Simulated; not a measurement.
# Na_i (void) in GaN (F-43m), charge +1

Aim: the structure, spin and electronic states of Na_i (void) in GaN (F-43m) with charge +1. The model is a cell of 54 host atoms with 1 Na put in.

Program: an electronic-structure code. Level of theory: plane-wave PAW DFT, r2SCAN; relaxation and single points of a defect supercell at fixed charge in a uniform background. Results are calculated unless marked as measured.

**1. The structure**

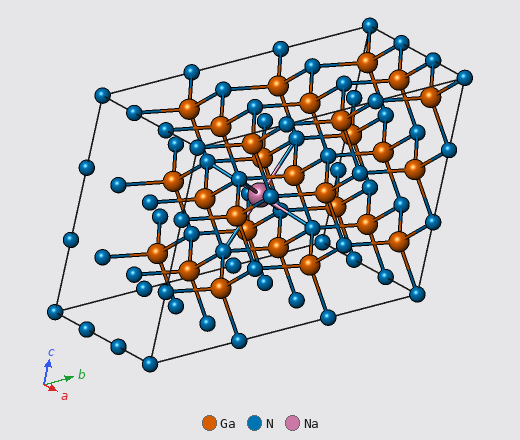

Start, viewed slightly off an axis; gallium orange, nitrogen blue, sodium pink. Bonds to atoms that aren't drawn are left out. Some periodic images of atoms are drawn too.

The cell holds 55 atoms: 27 Ga, 27 N and 1 Na. Its edges and angles: a = 9.542 Å, b = 9.542 Å, c = 9.542 Å, α = 60.0°, β = 60.0°, γ = 60.0°. It derives from GaN (space group F-43m). Nearest the centre at fractional (0.250, 0.250, 0.917): Na55 at 0.00 Å, Ga25 at 1.95 Å, Ga7 at 1.95 Å, Ga19 at 1.95 Å, Ga29 at 1.95 Å, N20 at 2.25 Å, N8 at 2.25 Å, N2 at 2.25 Å. The cell carries charge +1.

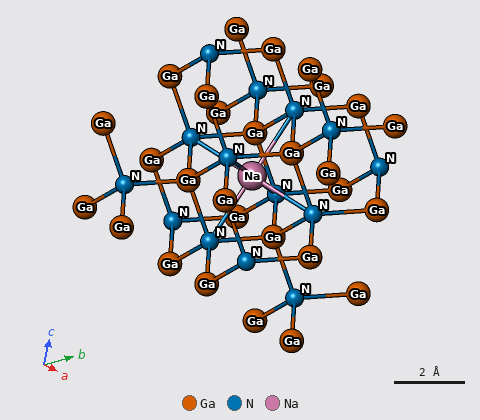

The atoms within 5 Å of the centre.

Coordinates:

```xyz
55
Lattice="0.0000 6.7473 6.7473 6.7473 0.0000 6.7473 6.7473 6.7473 0.0000" Properties=species:S:1:pos:R:3 pbc="T T T"
Ga    0.0000    0.0000    0.0000
N     1.1245    1.1245    1.1245
Ga    2.2491    2.2491    0.0000
N     3.3736    3.3736    1.1245
Ga    4.4982    4.4982    0.0000
N     5.6227    5.6227    1.1245
Ga    2.2491    0.0000    2.2491
N     3.3736    1.1245    3.3736
Ga    4.4982    2.2491    2.2491
N     5.6227    3.3736    3.3736
Ga    6.7473    4.4982    2.2491
N     7.8718    5.6227    3.3736
Ga    4.4982    0.0000    4.4982
N     5.6227    1.1245    5.6227
Ga    6.7473    2.2491    4.4982
N     7.8718    3.3736    5.6227
Ga    8.9964    4.4982    4.4982
N    10.1209    5.6227    5.6227
Ga    0.0000    2.2491    2.2491
N     1.1245    3.3736    3.3736
Ga    2.2491    4.4982    2.2491
N     3.3736    5.6227    3.3736
Ga    4.4982    6.7473    2.2491
N     5.6227    7.8718    3.3736
Ga    2.2491    2.2491    4.4982
N     3.3736    3.3736    5.6227
Ga    4.4982    4.4982    4.4982
N     5.6227    5.6227    5.6227
Ga    6.7473    6.7473    4.4982
N     7.8718    7.8718    5.6227
Ga    4.4982    2.2491    6.7473
N     5.6227    3.3736    7.8718
Ga    6.7473    4.4982    6.7473
N     7.8718    5.6227    7.8718
Ga    8.9964    6.7473    6.7473
N    10.1209    7.8718    7.8718
Ga    0.0000    4.4982    4.4982
N     1.1245    5.6227    5.6227
Ga    2.2491    6.7473    4.4982
N     3.3736    7.8718    5.6227
Ga    4.4982    8.9964    4.4982
N     5.6227   10.1209    5.6227
Ga    2.2491    4.4982    6.7473
N     3.3736    5.6227    7.8718
Ga    4.4982    6.7473    6.7473
N     5.6227    7.8718    7.8718
Ga    6.7473    8.9964    6.7473
N     7.8718   10.1209    7.8718
Ga    4.4982    4.4982    8.9964
N     5.6227    5.6227   10.1209
Ga    6.7473    6.7473    8.9964
N     7.8718    7.8718   10.1209
Ga    8.9964    8.9964    8.9964
N    10.1209   10.1209   10.1209
Na    7.8718    7.8718    3.3736
```

Known beforehand: the electronic dielectric constant, 6.00, and the static one, 10.56, computed on the host (DFPT, PBEsol, on the r2SCAN cell), and a cell off the functional's own equilibrium shifts the ionic part.

The cell's shortest repeat is 9.5 Å.

**2. Relaxing the atoms, r2SCAN**

Random displacements of about 0.05 Å break the site symmetry at the start, so that the relaxation can reach a distorted minimum if there is one. Forces are taken on a 2×2×2 shifted mesh. The cell holds 1 electron fewer than the neutral one, with a uniform background that keeps it neutral on the whole.

qp1.relax/input.yaml reads:

```yaml
crystal:
  lattice:
    - [0.0, 6.74729083, 6.74729083]
    - [6.74729083, 0.0, 6.74729083]
    - [6.74729083, 6.74729083, 0.0]
  atoms:
    - { symbol: Ga, position: [0.0, 0.0, 0.0] }
    - { symbol: "N", position: [0.08333333, 0.08333333, 0.08333333] }
    - { symbol: Ga, position: [0.0, 0.0, 0.33333333] }
    - { symbol: "N", position: [0.08333333, 0.08333333, 0.41666667] }
    - { symbol: Ga, position: [0.0, 0.0, 0.66666667] }
    - { symbol: "N", position: [0.08333333, 0.08333333, 0.75] }
    - { symbol: Ga, position: [0.0, 0.33333333, 0.0] }
    - { symbol: "N", position: [0.08333333, 0.41666667, 0.08333333] }
    - { symbol: Ga, position: [0.0, 0.33333333, 0.33333333] }
    - { symbol: "N", position: [0.08333333, 0.41666667, 0.41666667] }
    - { symbol: Ga, position: [0.0, 0.33333333, 0.66666667] }
    - { symbol: "N", position: [0.08333333, 0.41666667, 0.75] }
    - { symbol: Ga, position: [0.0, 0.66666667, 0.0] }
    - { symbol: "N", position: [0.08333333, 0.75, 0.08333333] }
    - { symbol: Ga, position: [0.0, 0.66666667, 0.33333333] }
    - { symbol: "N", position: [0.08333333, 0.75, 0.41666667] }
    - { symbol: Ga, position: [0.0, 0.66666667, 0.66666667] }
    - { symbol: "N", position: [0.08333333, 0.75, 0.75] }
    - { symbol: Ga, position: [0.33333333, 0.0, 0.0] }
    - { symbol: "N", position: [0.41666667, 0.08333333, 0.08333333] }
    - { symbol: Ga, position: [0.33333333, 0.0, 0.33333333] }
    - { symbol: "N", position: [0.41666667, 0.08333333, 0.41666667] }
    - { symbol: Ga, position: [0.33333333, 0.0, 0.66666667] }
    - { symbol: "N", position: [0.41666667, 0.08333333, 0.75] }
    - { symbol: Ga, position: [0.33333333, 0.33333333, 0.0] }
    - { symbol: "N", position: [0.41666667, 0.41666667, 0.08333333] }
    - { symbol: Ga, position: [0.33333333, 0.33333333, 0.33333333] }
    - { symbol: "N", position: [0.41666667, 0.41666667, 0.41666667] }
    - { symbol: Ga, position: [0.33333333, 0.33333333, 0.66666667] }
    - { symbol: "N", position: [0.41666667, 0.41666667, 0.75] }
    - { symbol: Ga, position: [0.33333333, 0.66666667, 0.0] }
    - { symbol: "N", position: [0.41666667, 0.75, 0.08333333] }
    - { symbol: Ga, position: [0.33333333, 0.66666667, 0.33333333] }
    - { symbol: "N", position: [0.41666667, 0.75, 0.41666667] }
    - { symbol: Ga, position: [0.33333333, 0.66666667, 0.66666667] }
    - { symbol: "N", position: [0.41666667, 0.75, 0.75] }
    - { symbol: Ga, position: [0.66666667, 0.0, 0.0] }
    - { symbol: "N", position: [0.75, 0.08333333, 0.08333333] }
    - { symbol: Ga, position: [0.66666667, 0.0, 0.33333333] }
    - { symbol: "N", position: [0.75, 0.08333333, 0.41666667] }
    - { symbol: Ga, position: [0.66666667, 0.0, 0.66666667] }
    - { symbol: "N", position: [0.75, 0.08333333, 0.75] }
    - { symbol: Ga, position: [0.66666667, 0.33333333, 0.0] }
    - { symbol: "N", position: [0.75, 0.41666667, 0.08333333] }
    - { symbol: Ga, position: [0.66666667, 0.33333333, 0.33333333] }
    - { symbol: "N", position: [0.75, 0.41666667, 0.41666667] }
    - { symbol: Ga, position: [0.66666667, 0.33333333, 0.66666667] }
    - { symbol: "N", position: [0.75, 0.41666667, 0.75] }
    - { symbol: Ga, position: [0.66666667, 0.66666667, 0.0] }
    - { symbol: "N", position: [0.75, 0.75, 0.08333333] }
    - { symbol: Ga, position: [0.66666667, 0.66666667, 0.33333333] }
    - { symbol: "N", position: [0.75, 0.75, 0.41666667] }
    - { symbol: Ga, position: [0.66666667, 0.66666667, 0.66666667] }
    - { symbol: "N", position: [0.75, 0.75, 0.75] }
    - { symbol: Na, position: [0.25, 0.25, 0.916667] }
  host:
    repeats: [3, 3, 3]
    atoms:
      - { symbol: Ga, position: [0.0, 0.0, 0.0] }
      - { symbol: "N", position: [0.25, 0.25, 0.25] }
total_charge: 1
basis:
  ecutwfc: 500
  xc_grid: 2
hamiltonian:
  xc: r2scan
  pseudopotentials: { kind: paw, paw: { folder: soft_1 } }
kpoints:
  mp_grid: { grid: [2, 2, 2], shift: [0.5, 0.5, 0.5] }
scf:
  occupations: { method: fixed }
  max_iter: 80
output:
  forces: true
  charged_corrections:
    epsilon: 6.0
    static_epsilon: 10.56
    defect_position: [0.25, 0.25, 0.916667]
relax:
  f_tol: 0.02
  max_steps: 80
  random_displacement: { amplitude: 0.05, seed: 3492 }
checkpoint:
  write: "../qp1.relax.run"
  compress: false
  write_wavefunctions: true
  write_every: 100000
```

The run is started by

```sh
$ dft run input.yaml --threads 4 --pin off --max-ram 7536MiB --backend cpu --events-out ev --progress --plain --runs-dir out
```

Numbers of over 12 decimals in the logs are rounded to 6 here.

What it wrote:

```text
[... repeated set-up lines and file paths are left out, and long positions are rounded to six places ...]
Engine: dft, aarch64-unknown-linux-gnu
Pseudopotentials: kind: paw
Pseudopotential: Ga, paw, valence charge 13, recommended cutoff 500 eV (meta_gga), soft_1/Ga.paw
Pseudopotential: N, paw, valence charge 5, recommended cutoff 500 eV (meta_gga), soft_1/N.paw
Pseudopotential: Na, paw, valence charge 9, recommended cutoff 500 eV (meta_gga), soft_1/Na.paw
Functional definition: r2SCAN
  parameter k0 = 0.174
  parameter k1 = 0.065
  parameter a1 = 4.9479
  exchange = r2scan_x(k0 = k0, k1 = k1, a1 = a1)
  correlation = r2scan_c
Crystal: 55 atoms, lattice volume = 614.353 Å³
Basis set: ecut = 500 eV, 15593 PW (Γ), exchange–correlation on 144×144×144 points (8 copies of the dense FFT grid, shifted against one another)
Bands: 302, of which v1, the nominal top of the filled ones, is band 247 counted from 1 (246 counted from 0)
Symmetry: 1 space group operations
k-points: 4 of 8 (time reversal used)
Non-local potential: Ga, projectors of the file, l = 0: 2, l = 1: 2, l = 2: 3, l = 3: 1
Non-local potential: N, projectors of the file, l = 0: 2, l = 1: 2, l = 2: 1
Non-local potential: Na, projectors of the file, l = 0: 3, l = 1: 2, l = 2: 1
PAW form: soft (Blöchl's): semilocal exchange-correlation on the pseudo side does not see the compensation charge
PAW frozen core: Ga, regenerated for the run's functional (the file was generated under x = pbe(κ = 0.804, μ = 0.219515), c = pbe(β = 0.066725))
PAW frozen core: N, regenerated for the run's functional (the file was generated under x = pbe(κ = 0.804, μ = 0.219515), c = pbe(β = 0.066725))
PAW frozen core: Na, regenerated for the run's functional (the file was generated under x = pbe(κ = 0.804, μ = 0.219515), c = pbe(β = 0.066725))
PAW one-centre angular grid: Ga, 590 points (default); XC on 160 Gauss nodes
PAW one-centre angular grid: N, 302 points (default); XC on 160 Gauss nodes
PAW one-centre angular grid: Na, 302 points (default); XC on 317 of its mesh's 2451 points in the sphere
Initial density: superposition of atomic densities (chi_scale 0.1, normalization cell, long waves kept (reshape's long-wave potential 0.19 eV rms))
Initial wavefunctions: pseudopotential atomic-orbital guess
Functional: x = r2scan, c = r2scan; τ floored in thin density (d = 2e-4 eV/Å³)
SCF iter   1: F=—  HF=-114269.264491 eV  |F-HF|=—  |Δ(HF+E_count)|=         —  Δρ=1.22e-1  dr2=7.21e1  dr2_τ=7.60e0  ethr=3.10e-3  ⟨swp⟩=4.2  Hψ=3358  notcnv=0  defer=212
preconditioner: auto → Resta (q_TF=auto, 2.631 Å⁻¹)  ε∞=4.3  [insulator: Δε(μ)=3.133 eV  Ē_g=18.300 eV  n_scr=168 (ndim 8)  ℏωp=33.2 eV  f_vac=0.000  ε∞_Penn≈4.3]
SCF iter   2: F=—  HF=-114253.257608 eV  |F-HF|=—  |Δ(HF+E_count)|=    1.60e1  Δρ=5.38e-2  dr2=1.11e1  dr2_τ=9.54e-1  ethr=3.10e-3  ⟨swp⟩=3.0  Hψ=2328  notcnv=0  defer=210
SCF iter   3: F=—  HF=-114253.648202 eV  |F-HF|=—  |Δ(HF+E_count)|=   3.91e-1  Δρ=1.76e-2  dr2=1.60e0  dr2_τ=1.14e-1  ethr=2.25e-3  ⟨swp⟩=2.0  Hψ=1251  notcnv=0  defer=208
SCF iter   4: F=—  HF=-114253.541220 eV  |F-HF|=—  |Δ(HF+E_count)|=   1.07e-1  Δρ=4.20e-3  dr2=6.83e-2  dr2_τ=4.09e-3  ethr=3.25e-4  ⟨swp⟩=3.0  Hψ=2302  notcnv=0  defer=210
SCF iter   5: F=—  HF=-114253.585614 eV  |F-HF|=—  |Δ(HF+E_count)|=   4.44e-2  Δρ=1.94e-3  dr2=2.17e-2  dr2_τ=3.06e-3  ethr=1.38e-5  ⟨swp⟩=2.2  Hψ=1987  notcnv=0  defer=212
SCF iter   6: F=—  HF=-114253.579083 eV  |F-HF|=—  |Δ(HF+E_count)|=   6.53e-3  Δρ=3.84e-4  dr2=9.35e-4  dr2_τ=3.89e-5  ethr=4.39e-6  ⟨swp⟩=2.0  Hψ=1986  notcnv=0  defer=212
SCF iter   7: F=—  HF=-114253.579105 eV  |F-HF|=—  |Δ(HF+E_count)|=   2.17e-5  Δρ=1.37e-4  dr2=7.21e-5  dr2_τ=6.84e-6  ethr=1.89e-7  ⟨swp⟩=2.0  Hψ=2183  notcnv=0  defer=212
SCF iter   8: F=—  HF=-114253.579163 eV  |F-HF|=—  |Δ(HF+E_count)|=   5.78e-5  Δρ=5.35e-5  dr2=1.53e-5  dr2_τ=1.46e-6  ethr=2.02e-9  ⟨swp⟩=5.0  Hψ=4186  notcnv=0
SCF iter   9: F=-114253.579166 eV  HF=-114253.579166 eV  |F-HF|=2.29e-7  |Δ(HF+E_count)|=   2.94e-6  Δρ=1.85e-5  dr2=1.61e-6  dr2_τ=1.15e-7  ethr=2.02e-9  ⟨swp⟩=4.0  Hψ=3769  notcnv=0
SCF 1 converged in 9 iterations: F = -114253.579166 eV  dr2 = 1.61e-6
  greatest PAW one-centre occupation: 1.002 electrons in one spin orbital (limit 2), on the Na atom at site 54 (counted from 0), in its partial waves of l = 0
relax step   1: F+E_penalty+E_count = -114253.57916606 eV  Δ(F+E_penalty+E_count) = +0.000e0 eV  max|allowed force component| = 5.172e0 eV/Å  Δτ_max = 0.0000 Å  (9 SCF iters, dr2 threshold 1.00e-5 eV, accepted)
[... the SCF cycles and remarks between the steps are left out from here to the last step ...]
relax step   2: F+E_penalty+E_count = -114256.67266666 eV  Δ(F+E_penalty+E_count) = -3.094e0 eV  max|allowed force component| = 1.937e0 eV/Å  Δτ_max = 0.1415 Å  (7 SCF iters, dr2 threshold 1.00e-4 eV, accepted)
relax step   3: F+E_penalty+E_count = -114257.34132597 eV  Δ(F+E_penalty+E_count) = -6.687e-1 eV  max|allowed force component| = 1.024e-1 eV/Å  Δτ_max = 0.0897 Å  (6 SCF iters, dr2 threshold 1.00e-4 eV, accepted)
relax step   4: F+E_penalty+E_count = -114257.34464462 eV  Δ(F+E_penalty+E_count) = -3.319e-3 eV  max|allowed force component| = 2.054e-3 eV/Å  Δτ_max = 0.0062 Å  (6 SCF iters, dr2 threshold 6.55e-7 eV, accepted)
iter 1 solved again at ethr=6.48e-11 eV; its pass at ethr=3.10e-3 eV (dr2=3.20e-7 eV) is discarded
SCF iter   1: F=—  HF=-114257.344645 eV  |F-HF|=—  |Δ(HF+E_count)|=         —  Δρ=7.18e-6  dr2=3.20e-7  dr2_τ=2.05e-8  ethr=6.48e-11  ⟨swp⟩=1.0  Hψ=3064  notcnv=0  defer=201
SCF iter   2: F=-114257.344645 eV  HF=-114257.344645 eV  |F-HF|=4.80e-9  |Δ(HF+E_count)|=   6.91e-8  Δρ=3.74e-6  dr2=9.66e-8  dr2_τ=3.59e-9  ethr=2.02e-11  ⟨swp⟩=2.0  Hψ=4033  notcnv=0
SCF 5 converged in 2 iterations: F = -114257.344645 eV  dr2 = 9.66e-8
relax step   5: F+E_penalty+E_count = -114257.34464478 eV  Δ(F+E_penalty+E_count) = -1.605e-7 eV  max|allowed force component| = 2.057e-3 eV/Å  Δτ_max = 0.0000 Å  (2 SCF iters, accepted)
NSCF: frozen V_eff on 4 k-points
the band table was solved once a step of the walk had ended and its energy, with any forces and stress, was formed, with the checks that follow a solve (4671 applications of the Hamiltonian). They found nothing against the state; [...]
iter 1 solved again at ethr=1.96e-11 eV; its pass at ethr=3.10e-3 eV (dr2=9.66e-8 eV) is discarded
SCF iter   1: F=—  HF=-114257.344645 eV  |F-HF|=—  |Δ(HF+E_count)|=         —  Δρ=3.74e-6  dr2=9.66e-8  dr2_τ=3.60e-9  ethr=1.96e-11  ⟨swp⟩=1.0  Hψ=3364  notcnv=0
SCF iter   2: F=-114257.344645 eV  HF=-114257.344645 eV  |F-HF|=1.99e-9  |Δ(HF+E_count)|=   5.47e-9  Δρ=2.41e-6  dr2=4.14e-8  dr2_τ=5.61e-10  ethr=1.95e-11  ⟨swp⟩=3.0  Hψ=3184  notcnv=0
SCF 6 converged in 2 iterations: F = -114257.344645 eV  dr2 = 4.14e-8
NSCF: frozen V_eff on 4 k-points
the band table was solved once a step of the walk had ended and its energy, with any forces and stress, was formed, with the checks that follow a solve (3599 applications of the Hamiltonian). They found nothing against the state; [...]
SCF converged after 2 iterations
Free energy (F): -114257.344645 eV
Harris-Foulkes:  -114257.344645 eV  (|F-HF|=1.99e-9)
Internal energy: -114257.344645 eV  (E = F + TS)
E sigma→0 (E₀):  -114257.344645 eV
Fermi energy:    9.596412 eV
--- Per-component energies (eV) ---
  E_band       = -487.480587
  E_kinetic    = 6608.560109
  E_local      = -39101.548731  (includes V_loc(G=0)·N_el)
  E_nonlocal   = -1152.892416
  E_hartree    = 24543.932032
  E_xc         = -3160.021021
  E_vxc        = -3827.780016  (∫ρ·V_xc dr)
  E_paw        = -58111.931810  (= ΣΔE_a)
  E_vpaw       = -12311.347977  (= ΣTr[D̂ρ^β])
  E_aug_tail   = 0.000513  (compensation charges beyond the density's cutoff)
  E_vtau       = 209.665752  (kinetic-family band-sum trace: ∫τ·v_τ [+ j·A + Jᵃ·Aᵃ] dr)
  E_ewald      = -43864.986039
  E_core_change = -18.457281  (= ΣΔE_core)
  E_smearing   = -0.000000  (= −TS)
  E_closure    = -0.000000  (closes the sum)
  E_deformation_potential = 18.459761  (in the stress; not in F)
  Σ components = -114257.344645   (vs F -114257.344645, Δ=0.00e0)
--- Forces (eV/Å), atoms counted from 1 ---
  atom   1  Ga     0.00137477     0.00136167     0.00066382
  atom   2  N     -0.00001663    -0.00035932    -0.00099425
  [... 4 atoms left out ...]
  atom   7  Ga     0.00064591     0.00010036     0.00001217
  atom   8  N      0.00016181    -0.00088083    -0.00178125
  [... 3 atoms left out ...]
  atom  12  N     -0.00134202    -0.00025430     0.00066203
  [... 6 atoms left out ...]
  atom  19  Ga    -0.00110555     0.00154718    -0.00063105
  atom  20  N      0.00022724     0.00047000    -0.00030023
  [... 4 atoms left out ...]
  atom  25  Ga    -0.00087916     0.00193259    -0.00016882
  [... 3 atoms left out ...]
  atom  29  Ga    -0.00039336     0.00067148    -0.00086683
  atom  30  N     -0.00049266     0.00106084     0.00089213
  [... 24 atoms left out ...]
  atom  55  Na     0.00154241     0.00092124    -0.00102819
  max |Σ_I F_I| component: 6.00e-3 eV/Å
--- Charged-cell corrections in eV (Makov–Payne, q = +1.000 e, ε = 10.560) ---
  F (periodic)     = -114257.344645  (uncorrected; the corrections below are reported, never added to it)
  E_corr1          = +0.231646  (monopole, q²α_M/2εL)
  F Makov-Payne    = -114257.112999  (F + E_corr1; no measured alignment; for a localised charge, not one spread in a band: unchecked)
  no potential alignment in this run, which stands beside a crystal: run the host's input off dft write-host-input, and read the two finished runs by dft place-levels (neither reads a slab, a wire or a sheet, whose cell leaves a vacuum)
--- Band table (eV) ---
  k-point 0: bands = ["-44.1420", "-14.7448", "-14.7443", "-14.7442", [... 294 left out ...] "19.2035", "20.1747", "20.1837", "20.1841"]
  k-point 1: bands = ["-44.1420", "-14.7448", "-14.7443", "-14.7442", [... 294 left out ...] "19.2473", "19.4217", "19.7022", "19.7983"]
  [... further k-points left out ...]
--- Relaxed structure (5 steps of the walk, 5 accepted, 0 SCFs on fresh bases) ---
  F+E_penalty+E_count = -114257.34464478 eV   max|allowed force component| = 2.057e-3 eV/Å
  atoms:
    - { symbol: Ga, position: [-0.000385, 5.802644057077301e-5, -0.001060] }
    - { symbol: N, position: [0.083332, 0.083767, 0.082503] }
    [... 4 atoms left out ...]
    - { symbol: Ga, position: [-0.028663, 0.343004, 0.008878] }
    - { symbol: N, position: [0.083330, 0.416655, 0.082494] }
    [... 3 atoms left out ...]
    - { symbol: N, position: [0.083318, 0.416638, 0.749647] }
    [... 6 atoms left out ...]
    - { symbol: Ga, position: [0.342561, -0.028239, 0.008898] }
    - { symbol: N, position: [0.416195, 0.083777, 0.082496] }
    [... 4 atoms left out ...]
    - { symbol: Ga, position: [0.342552, 0.343051, 0.008879] }
    [... 3 atoms left out ...]
    - { symbol: Ga, position: [0.342560, 0.343020, 0.637634] }
    - { symbol: N, position: [0.416183, 0.416645, 0.749628] }
    [... 24 atoms left out ...]
    - { symbol: Na, position: [0.249784, 0.250199, 0.916062] }
```

The job ended after 5.3 min (4 threads of Arm Neoverse V1, shared host; peak memory 5.3 GiB; 21 min of CPU time).

Step by step:

| step | energy less that of the first step (eV) | largest force component (eV/Å) |
| --- | --- | --- |
| 1 | 0.0000 | 5.1719 |
| 2 | -3.0935 | 1.9375 |
| 3 | -3.7622 | 0.1024 |
| 4 | -3.7655 | 0.0021 |
| 5 | -3.7655 | 0.0021 |

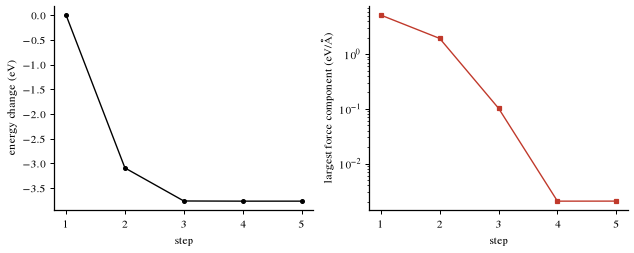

Energy and largest force along the relaxation.

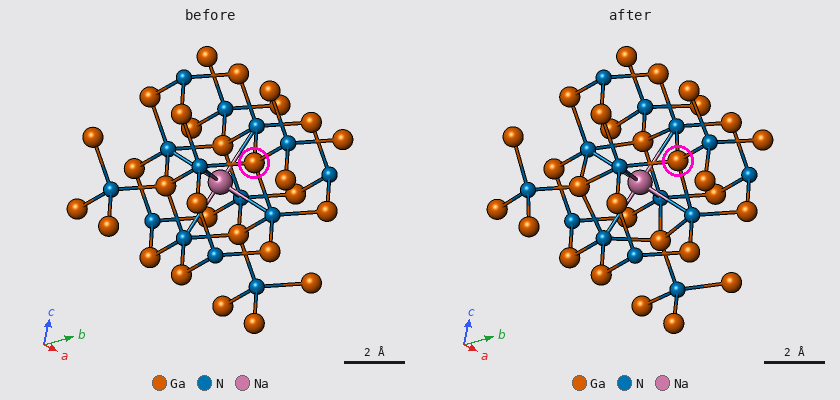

Before and after: the atoms that start within 5 Å of the centre. Ga25, which moves most, is ringed if it is among them.

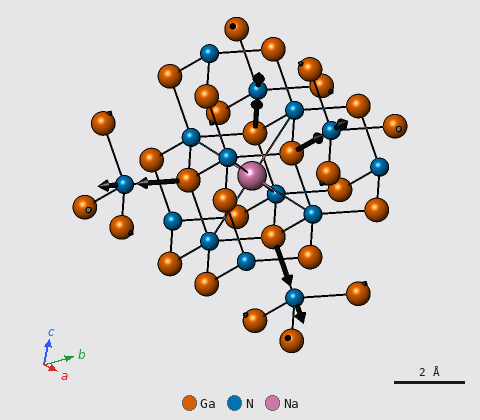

Displacements in the relaxation from the typed sites near the centre, exaggerated, the mean shift taken out; the longest in the cell stands for 0.22 Å.

The atoms that moved most (Å, from the sites as typed, ahead of the random displacement, the mean shift of all atoms taken out):

| atom | dx | dy | dz | length |
| --- | --- | --- | --- | --- |
| Ga25 | 0.128 | 0.128 | 0.128 | 0.222 |
| Ga19 | -0.128 | 0.128 | -0.128 | 0.222 |
| Ga29 | -0.128 | -0.128 | 0.128 | 0.222 |
| Ga7 | 0.128 | -0.128 | -0.128 | 0.221 |
| N26 | 0.060 | 0.060 | 0.060 | 0.104 |
| N32 | -0.060 | 0.060 | -0.060 | 0.103 |
| N28 | -0.060 | -0.060 | 0.060 | 0.103 |
| N44 | 0.060 | -0.060 | -0.060 | 0.103 |

The largest force component ends at 0.0021 eV/Å, within the tolerance of 0.02 eV/Å. The energy fell by 3.77 eV, counted from the randomly displaced start.

Neighbours of Na55 at the end:

| atom | distance (Å) |
| --- | --- |
| Ga29 | 2.169 |
| Ga25 | 2.169 |
| Ga19 | 2.169 |
| Ga7 | 2.169 |
| N24 | 2.246 |
| N20 | 2.246 |
| N30 | 2.246 |
| N12 | 2.246 |
| N2 | 2.246 |
| N8 | 2.246 |

[end of part 1 of 2]

[Logs are printed without paths, hosts, clocks, repeated set-up lines and the standing remarks that a program may print on its own settings, such as how far it seeks lower states.]

[Hosts, paths, dates, database ids (printed as entryN), source tags and the programs' standing remarks are cut or masked in the printed files.]

[A defect's name tells the site on which it was built; relaxed atoms can leave that site.]

[For some hosts the program warned that the k-mesh of the response run may be too coarse for force constants and the static dielectric constant; such warnings are not shown here.]
